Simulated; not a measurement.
Run report: Al₆N₅ (charge +3), single-point calculation

The run: single-point calculation of Al₆N₅ (defect cell, 11 atoms in the cell, total charge +3). Method and program: DFT PBEsol, scalar-relativistic, plane waves, PAW, PAW set soft_1, no spin polarisation.

The structure derives from a Materials Project entry. Figures and captions count atoms from 1; the log counts them from 0 in places.

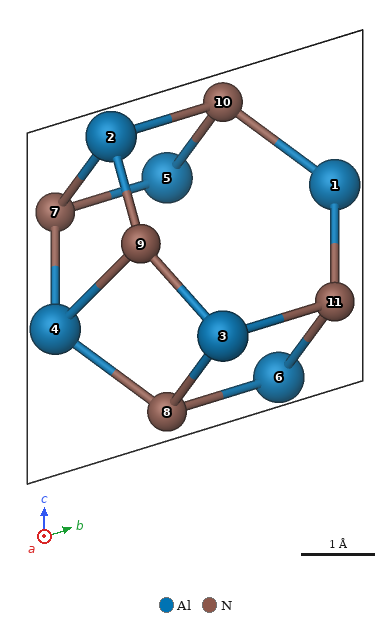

**Figure 1.** The input geometry (ball-and-stick view of the cell of the calculation, along the a axis; atoms are numbered from 1 in the order of the input). Near neighbours in the crystal (not all of them lie inside the picture): Al has 3 N at 1.91 to 2.07 Å; Al has 5 N at 1.71 to 2.07 Å; Al has 4 N at 1.71 to 2.15 Å; N has 5 Al at 1.91 to 2.07 Å; N has 4 Al at 1.71 to 2.15 Å.

Input:
```yaml
crystal:
  lattice:
    - [-3.3014697842, 0.0, 4.1398709024]
    - [1.6507348921, -2.859156703, 4.1398709024]
    - [1.6507348921, 2.859156703, 4.1398709024]
  atoms:
    - { symbol: Al, position: [0.25, 0.9166666667, 0.5833333333] }
    - { symbol: Al, position: [0.5833333333, 0.25, 0.9166666667] }
    - { symbol: Al, position: [0.9166666667, 0.5833333333, 0.25] }
    - { symbol: Al, position: [0.75, 0.0833333333, 0.4166666667] }
    - { symbol: Al, position: [0.0833333333, 0.4166666667, 0.75] }
    - { symbol: Al, position: [0.4166666667, 0.75, 0.0833333333] }
    - { symbol: "N", position: [0.4166666667, 0.0833333333, 0.75] }
    - { symbol: "N", position: [0.75, 0.4166666667, 0.0833333333] }
    - { symbol: "N", position: [0.8317185766, 0.3384350503, 0.5850768134] }
    - { symbol: "N", position: [0.25, 0.5833333333, 0.9166666667] }
    - { symbol: "N", position: [0.5833333333, 0.9166666667, 0.25] }
total_charge: 3
basis:
  ecutwfc: 420
kpoints:
  mp_grid: { grid: [6, 6, 6] }
hamiltonian:
  xc: pbesol
  pseudopotentials: { kind: paw, paw: { folder: soft_1 } }
scf:
  occupations: { method: gaussian, width: 0.05 }
output:
  forces: true
  stress: true
  eigenvalues: true
  write_density: true
  write_potential: true
  elf: true
  volumetric_format: npy
```

Hardware: 4 threads of Arm Neoverse N1, 98 GiB of memory available, shared host.

Command:
```bash
dft run input.yaml --threads 4 --pin off --max-ram 8192MiB --backend cpu --events-out ev --progress --plain --runs-dir out
```

The program's output:
```
Warning: [file] the record states the generating functional pbe (its physics header spells it `PBE`), which answers neither for hamiltonian.xc's functional nor for the pbesol family's — results may be inconsistent (PPs are generated against a specific XC)
Warning: [file] the record states the generating functional pbe (its physics header spells it `PBE`), which answers neither for hamiltonian.xc's functional nor for the pbesol family's — results may be inconsistent (PPs are generated against a specific XC)
Engine: dft, aarch64-unknown-linux-gnu
Pseudopotentials: kind: paw
Pseudopotential: Al, paw, valence charge 3, recommended cutoff 420 eV (normal), [file]
Pseudopotential: N, paw, valence charge 5, recommended cutoff 420 eV (normal), [file]
Functional definition: PBEsol
  exchange = pbesol_x
  correlation = pbesol_c
Crystal: 11 atoms, lattice volume = 117.234 Å³
Basis set: ecut = 420 eV, 2275 PW (Γ), exchange–correlation on 72×72×72 points (8 copies of the dense FFT grid, shifted against one another)
Bands: 31, of which v1, the nominal top of the filled ones, is band 20 counted from 1 (19 counted from 0)
Symmetry: 1 space group operations
Space group: P1 (ITA 1), of the structure as read, at distance tolerance 4.9e-5 Å
k-points: 112 of 216 (time reversal used)
Non-local potential: Al, projectors of the file, l = 0: 2, l = 1: 2, l = 2: 1
Non-local potential: N, projectors of the file, l = 0: 2, l = 1: 2, l = 2: 1
PAW form: soft (Blöchl's): semilocal exchange-correlation on the pseudo side does not see the compensation charge
PAW frozen core: Al, regenerated for the run's functional, and the local potential with it (the file was generated under x = pbe(κ = 0.804, μ = 0.2195149727645171), c = pbe(β = 0.06672455060314922))
PAW frozen core: N, regenerated for the run's functional, and the local potential with it (the file was generated under x = pbe(κ = 0.804, μ = 0.2195149727645171), c = pbe(β = 0.06672455060314922))
PAW one-centre angular grid: Al, 110 points (default); XC on 64 Gauss nodes
PAW one-centre angular grid: N, 110 points (default); XC on 64 Gauss nodes
Initial density: superposition of atomic densities (chi_scale 0.1, normalization cell, long waves kept (reshape's long-wave potential 0.06 eV rms))
Initial wavefunctions: pseudopotential atomic-orbital guess
Functional: x = pbesol(κ = 0.804, μ = 0.12345679012345678), c = pbesol(β = 0.046)
SCF iter   1: F=—  HF=-5097.853389 eV  |F-HF|=—  |Δ(HF+E_count)|=         —  Δρ=2.14e-1  dr2=7.74e1  ethr=3.10e-3  ⟨swp⟩=6.8  Hψ=17595  notcnv=0  defer=127
preconditioner: auto → Resta (q_TF=auto, 2.281 Å⁻¹)  ε∞=3.2  [insulator: Δε(μ)=2.845 eV  Ē_g=14.477 eV  σ=0.050 eV  W_gap=1.00  n_scr=20 (ndim 8)  ℏωp=21.7 eV  f_vac=0.000  D(μ)=0.00/eV (n_scr^D=0)  ε∞_Penn≈3.2]
SCF iter   2: F=—  HF=-5076.403197 eV  |F-HF|=—  |Δ(HF+E_count)|=    2.15e1  Δρ=6.70e-2  dr2=2.75e0  ethr=3.10e-3  ⟨swp⟩=4.0  Hψ=9988  notcnv=0  defer=650
preconditioner: auto → Kerker (q_TF=auto, 2.281 Å⁻¹)  [metal: Δε(μ)=0.008 eV  Ē_g=11.856 eV  σ=0.050 eV  W_gap=0.10  n_scr=20 (ndim 8)  ℏωp=21.7 eV  f_vac=0.000  D(μ)=1.93/eV (n_scr^D=14)]
SCF iter   3: F=—  HF=-5075.803087 eV  |F-HF|=—  |Δ(HF+E_count)|=   6.00e-1  Δρ=3.23e-2  dr2=1.11e0  ethr=3.10e-3  ⟨swp⟩=3.2  Hψ=7187  notcnv=0  defer=578
SCF iter   4: F=—  HF=-5075.553335 eV  |F-HF|=—  |Δ(HF+E_count)|=   2.50e-1  Δρ=1.66e-2  dr2=4.14e-1  ethr=2.77e-3  ⟨swp⟩=3.0  Hψ=4779  notcnv=0  defer=578
SCF iter   5: F=—  HF=-5075.521418 eV  |F-HF|=—  |Δ(HF+E_count)|=   3.19e-2  Δρ=8.11e-3  dr2=1.30e-1  ethr=1.04e-3  ⟨swp⟩=1.3  Hψ=3941  notcnv=0  defer=546
SCF iter   6: F=—  HF=-5075.507245 eV  |F-HF|=—  |Δ(HF+E_count)|=   1.42e-2  Δρ=2.03e-3  dr2=7.82e-3  ethr=3.24e-4  ⟨swp⟩=2.0  Hψ=3605  notcnv=0  defer=546
SCF iter   7: F=—  HF=-5075.506596 eV  |F-HF|=—  |Δ(HF+E_count)|=   6.49e-4  Δρ=5.93e-4  dr2=6.15e-4  ethr=1.95e-5  ⟨swp⟩=1.4  Hψ=3780  notcnv=0  defer=546
SCF iter   8: F=—  HF=-5075.506544 eV  |F-HF|=—  |Δ(HF+E_count)|=   5.18e-5  Δρ=2.04e-4  dr2=9.32e-5  ethr=1.54e-6  ⟨swp⟩=1.0  Hψ=2926  notcnv=0  defer=546
SCF iter   9: F=—  HF=-5075.506511 eV  |F-HF|=—  |Δ(HF+E_count)|=   3.29e-5  Δρ=2.49e-5  dr2=1.41e-6  ethr=2.33e-7  ⟨swp⟩=1.0  Hψ=3059  notcnv=0  defer=546
SCF iter  10: F=-5075.506511 eV  HF=-5075.506511 eV  |F-HF|=1.44e-8  |Δ(HF+E_count)|=   8.43e-8  Δρ=5.60e-6  dr2=4.79e-8  ethr=2.50e-10  ⟨swp⟩=16.3  Hψ=29482  notcnv=0
SCF 1 converged in 10 iterations: F = -5075.506511 eV  dr2 = 4.79e-8
  greatest PAW one-centre occupation: 0.812 electrons in one spin orbital (limit 2), on the N atom at site 8 (counted from 0), in its partial waves of l = 0
```

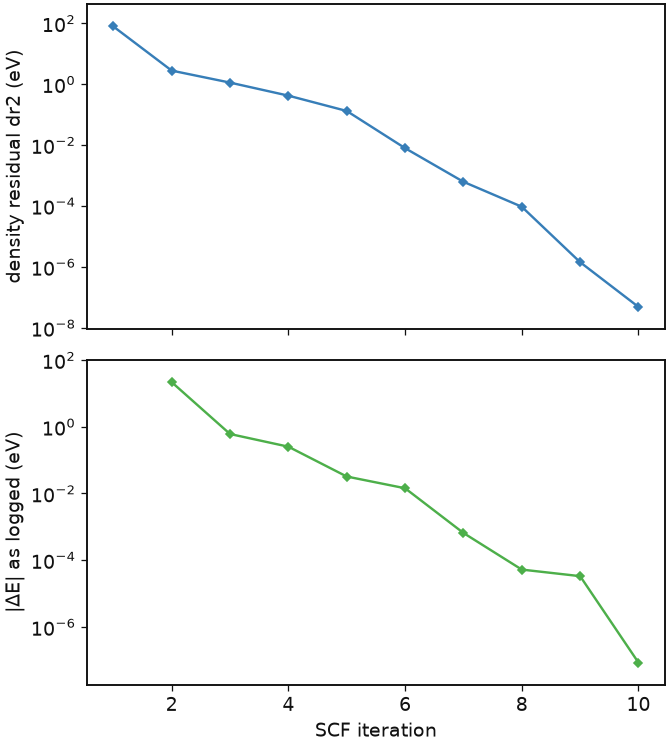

**Figure 2.** Convergence of the self-consistent field: density residual dr2 and size of the energy change against the SCF iteration. The residual falls at every step.

```
SCF converged after 10 iterations
Free energy (F): -5075.506511 eV
Harris-Foulkes:  -5075.506511 eV  (|F-HF|=1.44e-8)
Internal energy: -5075.502619 eV  (E = F + TS)
E sigma→0 (E₀):  -5075.504565 eV
Entropy (-TS):   -0.003892 eV (-0.354 meV/atom)
Fermi energy:    7.494024 eV
--- Per-component energies (eV) ---
  E_band       = 70.976059
  E_kinetic    = 758.864213
  E_local      = -1170.768303  (includes V_loc(G=0)·N_el)
  E_nonlocal   = 227.063614
  E_hartree    = 449.091260
  E_xc         = -497.774647
  E_vxc        = -523.749796  (∫ρ·V_xc dr)
  E_paw        = -3353.211835  (= ΣΔE_a)
  E_vpaw       = -118.620526  (= ΣTr[D̂ρ^β])
  E_aug_tail   = 0.004142  (compensation charges beyond the density's cutoff)
  E_ewald      = -1489.026391
  E_core_change = 0.255328  (= ΣΔE_core)
  E_smearing   = -0.003892  (= −TS)
  E_closure    = -0.000000  (closes the sum)
  E_deformation_potential = 52.265890  (in the stress; not in F)
  Σ components = -5075.506511   (vs F -5075.506511, Δ=0.00e0)
--- Forces (eV/Å), atoms counted from 1 ---
  atom   1  Al    -0.01047068    -0.04811842     2.68919480
  atom   2  Al     2.62246123     1.99166629    -0.12028203
  atom   3  Al    -0.25002730    -3.10875671    -2.64002110
  atom   4  Al     2.08988332    -1.16092608    -0.38112099
  atom   5  Al     0.40101811     1.77847268     0.27676883
  atom   6  Al    -1.79346068    -1.08157158     0.03901656
  atom   7  N      0.36938598    -0.15116656    -0.62785728
  atom   8  N     -0.11691121     0.33628043    -0.11983312
  atom   9  N     -5.00088394     1.64134310     0.82778174
  atom  10  N      1.39686752    -0.31600002     0.13430437
  atom  11  N      0.29211214     0.11876553    -0.07795889
  max |Σ_I F_I| component: 2.55e-5 eV/Å
--- Stress (GPa, compression-positive) ---
       26.493925       7.333762       2.193037
        7.333719      35.781461      -0.963848
        2.193039      -0.963857      21.609571
  P = ⅓ Tr σ = 27.9617 GPa (279.617 kbar)
--- Band table (eV; the first three rows and the last of 112) ---
  k-point 0: bands = ["-8.0533", "-5.8985", "-5.7865", "-5.4390", "-4.8690", "1.5542", "1.8423", "2.2159", "2.2485", "2.8463", "3.1367", "3.2132", "4.6304", "4.8936", "4.9986", "5.4876", "6.1691", "6.9464", "7.1121", "7.4132", "7.9958", "10.8577", "11.7196", "12.4356", "13.5174", "14.0278", "14.4197", "16.0393", "16.4355", "16.8217", "17.0232"]
  k-point 1: bands = ["-7.9396", "-6.0163", "-5.8647", "-5.4354", "-4.9071", "1.6052", "1.9410", "2.0545", "2.3812", "2.7810", "3.1557", "3.7101", "4.4539", "4.6856", "5.1661", "5.9756", "6.1112", "6.5900", "6.9813", "7.4594", "7.8119", "10.7853", "11.4434", "12.5589", "13.5433", "13.9640", "14.9397", "15.8524", "16.1628", "16.5893", "17.0051"]
  k-point 2: bands = ["-7.6178", "-6.4741", "-5.9033", "-5.4044", "-4.9851", "1.6506", "1.8129", "2.1983", "2.5139", "2.8311", "3.7753", "3.8927", "4.5253", "4.7476", "5.2686", "5.5300", "6.2576", "6.4078", "6.8175", "7.4078", "7.6327", "10.5845", "11.3102", "12.6413", "13.3046", "13.9354", "15.2339", "15.5659", "16.0866", "16.3650", "16.7420"]
  k-point 111: bands = ["-7.0637", "-6.3995", "-5.9686", "-5.8756", "-5.5476", "1.4535", "2.2666", "2.4791", "3.0874", "3.2481", "3.5441", "3.8142", "5.1209", "5.3604", "5.5990", "5.6593", "5.7642", "5.8577", "6.0540", "6.3943", "8.4205", "10.6325", "11.3335", "11.4669", "13.9968", "14.3043", "15.0926", "15.8299", "16.0181", "16.5393", "16.8331"]
```

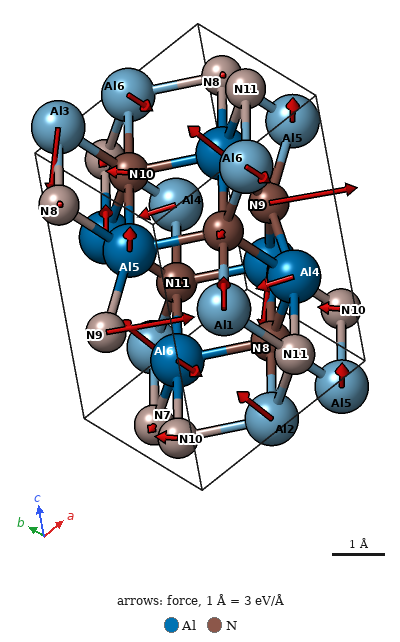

**Figure 3.** Forces on the atoms as red arrows (ball-and-stick view of the cell of the calculation, seen slightly off an axis; neighbours outside the cell are drawn fainter; atoms are numbered from 1 in the order of the input); the smallest are left out. The largest act on N9 (5.33 eV/Å); Al3 (4.09 eV/Å); Al2 (3.30 eV/Å); Al1 (2.69 eV/Å), among others. The geometry is not a stationary point of this energy.

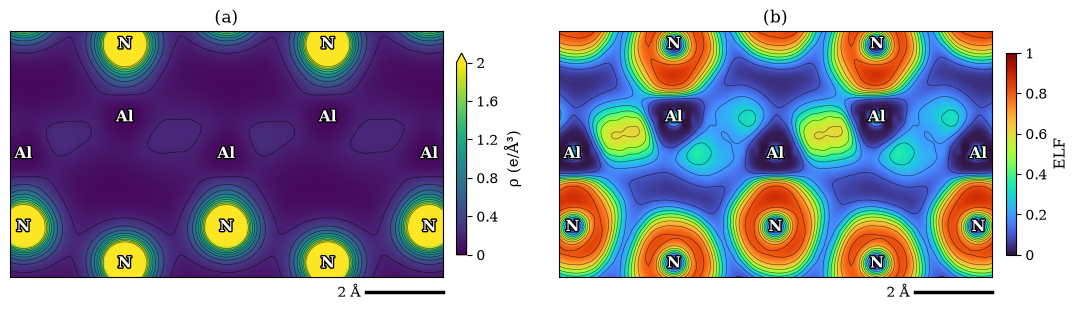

**Figure 4.** (a) valence charge density (pseudo); (b) electron localisation function on the (110) plane of the calculation cell. Al–N (1.91 Å): ρ is about 0.62 e/Å³ halfway; the ELF is about 0.85 at the midpoint. Away from the nuclei the density in this plane falls to 0.04 e/Å³ at its lowest. In a PAW calculation such maps are meaningful between the atoms, not at the nuclei.

Key numbers:

```tsv
quantity	value
outcome	converged
electrons treated	40
free energy	−5075.5065 eV
Fermi energy	7.494 eV
gap on the k-point mesh	none (metallic)
pressure	27.96 GPa
largest force (length of the vector)	5.328 eV/Å
wall time	28 s (CPU time 1.8 min)
peak memory	0.6 GiB
```

Notes:

Warnings of the run: the PAW datasets were made with another functional.
